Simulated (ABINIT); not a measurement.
Two runs on Sr2H3I (P-3m1).

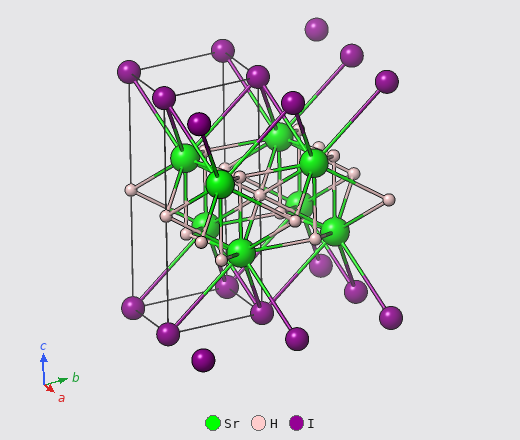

The structure (strontium green, hydrogen pink, iodine purple). Bonds to atoms that aren't drawn are left out. 2×2×1 cells are drawn. Some periodic images of atoms are drawn too.

```
Sr H I
1.0
     4.24273    0.00000    0.00000
    -2.12136    3.67431    0.00000
     0.00000    0.00000    7.68275
Sr H I
2 3 1
Direct
  0.66667 0.33333 0.67866
  0.33333 0.66667 0.32134
  0.00000 0.00000 0.50000
  0.66667 0.33333 0.35725
  0.33333 0.66667 0.64275
  0.00000 0.00000 0.00000
```

The cell and positions are those that the Materials Project relaxed with its own functionals (PBE, PBE+U or r2SCAN), kept fixed. Spin-orbit coupling is left out unless a run names it.

The first (ABINIT, G0W0 on LDA, norm-conserving files, 3×3×2 mesh, 160 bands, screening to 130.6 eV, Godby-Needs plasmon pole) moved the gap on the mesh from 1.87 eV to 3.62 eV.

**Question.** What gap does the second give (ABINIT, evGW0 on LDA, norm-conserving files, 3×3×2 mesh, 160 bands, screening to 130.6 eV, Godby-Needs plasmon pole, carried to self-consistency)?

3.88 eV, that is +0.25 eV from the first. Updating the levels in G widens the gap a little.

A denser mesh or path gives a starting gap of 1.75 eV: the GW mesh misses a band edge, so its gaps are not the fundamental one.

The 3×3×2 mesh is coarse for this cell, which bears on the long-range parts of exchange and screening.

Wall times in the study that this comes from, which may hold more runs than are used here (ABINIT, LDA, Sr2H3I, 6 atoms, cutoff 31 Ha), all on 4 MPI ranks of Arm Neoverse V1, shared host:

| run | k-mesh | bands | screening cutoff | frequencies | runs | wall time |
| --- | --- | --- | --- | --- | --- | --- |
| SCF | 6×6×4 | – | – | – | 1 | 44 s |
| states at fixed density | 3×3×2 | 176 | – | – | 1 | 98 s |
| screening | 3×3×2 | 160 | 4.8 Ha | plasmon pole | 1 | 45 s |
| G0W0 self-energy | 3×3×2 | 160 | 4.8 Ha | plasmon pole | 1 | 34 s |
| evGW0 self-energy, one cycle | 3×3×2 | 160 | 4.8 Ha | plasmon pole | 4 | 3.9 min each |

Each time is that of one step. Some steps read the files of earlier runs, which need not all be listed here.

[Paths, hosts, dates, memory and timing lines, banners, echoed tables and standing remarks are left out of the program output.]

[Logs are printed without paths, hosts, clocks, repeated set-up lines and the standing remarks that a program may print on its own settings, such as how far it seeks lower states.]

[Runs of the session that timed out or met a known fault of the program may be left out.]

[Hosts, paths, dates, database ids (printed as entryN), source tags and the programs' standing remarks are cut or masked in the printed files.]

[G0W0 gaps are taken among the corrected bands and points alone; a level outside them can change the order at an edge.]

[Where the unnamed code stands beside ABINIT at settings called matched, ABINIT's density can come from a denser mesh and the files from another edition; pairs whose starting gaps differed by over 0.03 eV were left out, so agreement reads better than it is.]
